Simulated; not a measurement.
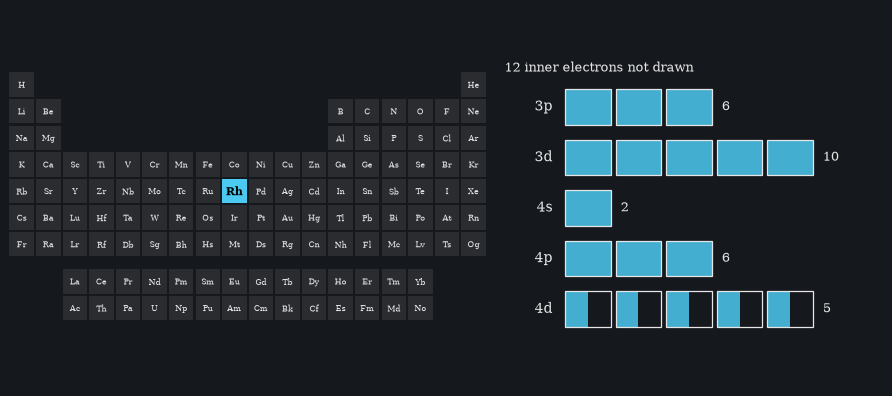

Left, the place of rhodium in the periodic table; right, the outer shells as the input fills them: a box for each of the 2l + 1 orbitals, shaded by the share of the shell that is filled, with the electron count at the right.

**Atomic calculation, with input and output: Rh⁴⁺**

- system: the rhodium ion Rh⁴⁺ in the configuration [Kr] 4d5 (high spin).
- method: scalar-relativistic Kohn-Sham, revPBE, spin-polarised, spherical densities, finite nucleus (the in-house radial solver)

### Input file
```
Z 45
configuration [Kr] 4d5
relativity scalar-relativistic
functional pbe_r,pbe
spin polarised
nucleus finite rms 4.4945 fm
c 137.035999084
```

Energies in input and log are in hartree, lengths in bohr (the nuclear radius in fm).

### The program's output
```
1s      1   1.0000        -848.65094277
2s      1   1.0000        -124.76506603
2p      1   3.0000        -112.00935536
3s      1   1.0000         -23.92884819
3p      1   3.0000         -19.73820544
3d      1   5.0000         -13.04785904
4s      1   1.0000          -5.02264595
4p      1   3.0000          -3.82119418
4d      1   5.0000          -2.06885217
1s      2   1.0000        -848.65142619
2s      2   1.0000        -124.72972069
2p      2   3.0000        -111.98293073
3s      2   1.0000         -23.91223221
3p      2   3.0000         -19.71883103
3d      2   5.0000         -13.01623954
4s      2   1.0000          -4.86346577
4p      2   3.0000          -3.65383788
4d      2   0.0000          -1.90035104
Etot -4780.5554720924265
Ekin 4951.142044129476
Encl -11458.51348925307
Eh 1864.0526723074581
Exc -137.23669927629135
err 2.7019515795473053e-09
it 15
```

### Orbitals

```
orbital  occupation  energy (eV)  ⟨r⟩ (bohr)  outer maximum (bohr)
1s down           1     −23093.0     0.03263                0.0212
  1s up           1     −23093.0     0.03263                0.0212
  2s up           1      −3395.0      0.1419                 0.120
2s down           1      −3394.1      0.1419                 0.120
  2p up           3      −3047.9      0.1237                0.0958
2p down           3      −3047.2      0.1237                0.0958
  3s up           1     −651.137      0.3905                 0.351
3s down           1     −650.685      0.3905                 0.351
  3p up           3     −537.104      0.3904                 0.345
3p down           3     −536.577      0.3902                 0.345
  3d up           5     −355.050      0.3702                 0.291
3d down           5     −354.190      0.3700                 0.292
  4s up           1     −136.673      0.9685                 0.880
4s down           1     −132.342      0.9638                 0.875
  4p up           3     −103.980       1.053                 0.939
4p down           3      −99.426       1.050                 0.934
  4d up           5      −56.296       1.300                  1.09
4d down           0      −51.711       1.315                  1.09
```

### Slater integrals of the outer shells (hartree)

```csv
integral,value
"F0(4d,4d)",0.6944
"F2(4d,4d)",0.3545
"F4(4d,4d)",0.2345
"F0(4d,4p)",0.7614
"F2(4d,4p)",0.3840
"G1(4d,4p)",0.4844
"G3(4d,4p)",0.2985
"F0(4d,4s)",0.7850
"G2(4d,4s)",0.3592
"F0(4d,3d)",0.9284
"F2(4d,3d)",0.1847
"F4(4d,3d)",0.0817
"G0(4d,3d)",0.0595
"G2(4d,3d)",0.0682
```

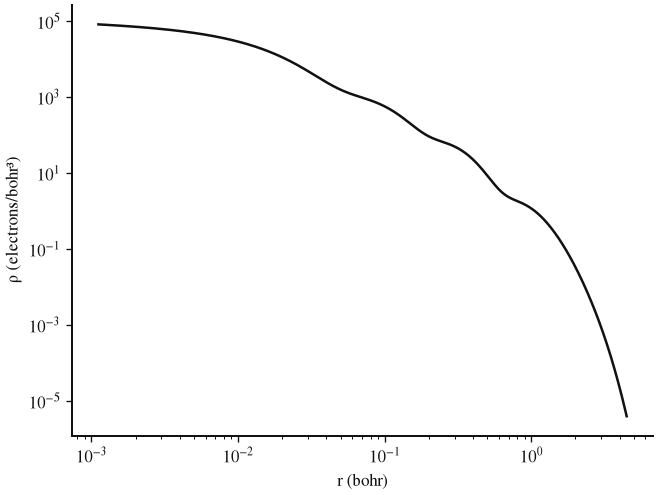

The electron density ρ(r) on a logarithmic scale. The density falls from 83000 electrons/bohr³ at the inner end (r = 0.0011 bohr) to 0.001 at r = 2.95 bohr, a common measure of the size of an atom or ion. The steps in the slope mark the shells; the radial density has its minima at 0.046, 0.20 and 0.72 bohr.

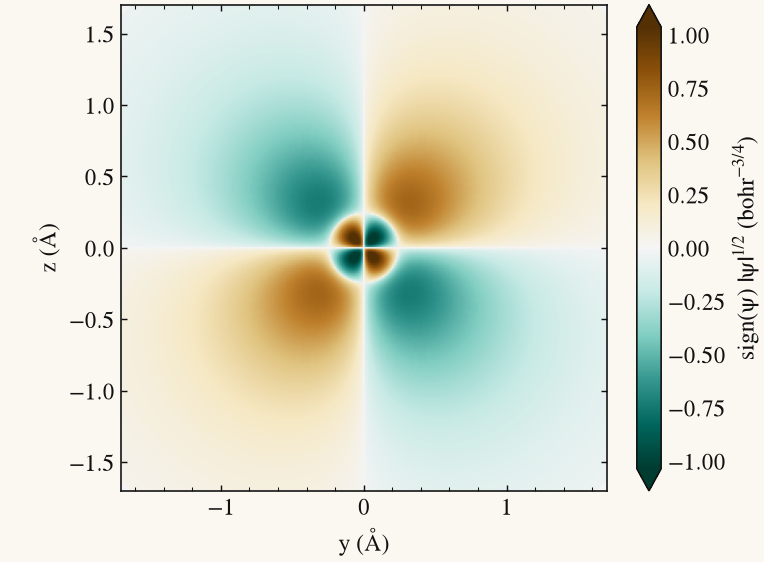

The 4d(yz) orbital of up spin. The radial function comes from the spherical calculation and is multiplied by a real spherical harmonic; the overall sign is chosen so that the largest lobe of P(r) is positive; at the scalar-relativistic level it is the large component. In the yz plane through the nucleus, the colour gives the signed square root of ψ. (1 bohr = 0.529 Å.) It has the nodal planes xy and xz and 1 radial node, at r = 0.463 bohr. The outermost maximum of P² lies at 1.09 bohr, ⟨r⟩ = 1.30 bohr, 90 % of the charge lies within 1.98 bohr, and the eigenvalue is −56.3 eV, with 5 electrons in the shell for this spin.

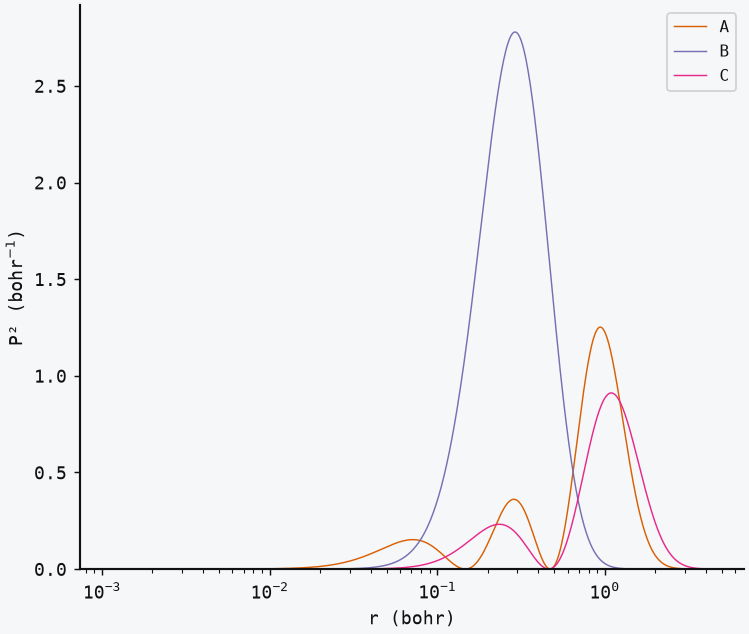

The radial probability densities P² of 3d up, 4p up and 4d up. A is 4p up; B is 3d up; C is 4d up. 3d up: outer maximum at 0.291 bohr, ⟨r⟩ = 0.370 bohr, 0 nodes, eigenvalue −355.1 eV; 4p up: outer maximum at 0.939 bohr, ⟨r⟩ = 1.05 bohr, 2 nodes, eigenvalue −104.0 eV; 4d up: outer maximum at 1.09 bohr, ⟨r⟩ = 1.30 bohr, 1 node, eigenvalue −56.3 eV.

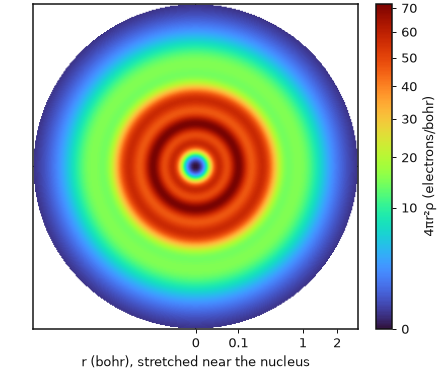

The radial density 4πr²ρ as a disc about the nucleus, with the radius drawn as r to the power 0.4. There are 4 maxima, at r = 0.0229, 0.101, 0.309 and 0.902 bohr, parted by minima at 0.0456, 0.199 and 0.715 bohr, inside which lie 2.0, 11.1 and 29.1 electrons.

### Key numbers

```tsv
quantity	value
outcome	converged
total energy	−4780.5555 hartree
kinetic energy	4951.1420 hartree
electron–nucleus energy	−11458.5135 hartree
Hartree energy	1864.0527 hartree
exchange–correlation energy	−137.236699 hartree
radius at density 0.001 e/bohr³	2.95 bohr
SCF iterations	15
hardware	1 CPU thread, shared host
```

Timing: the run behind this took 0.17 s (wall time) on one thread (processor not recorded).
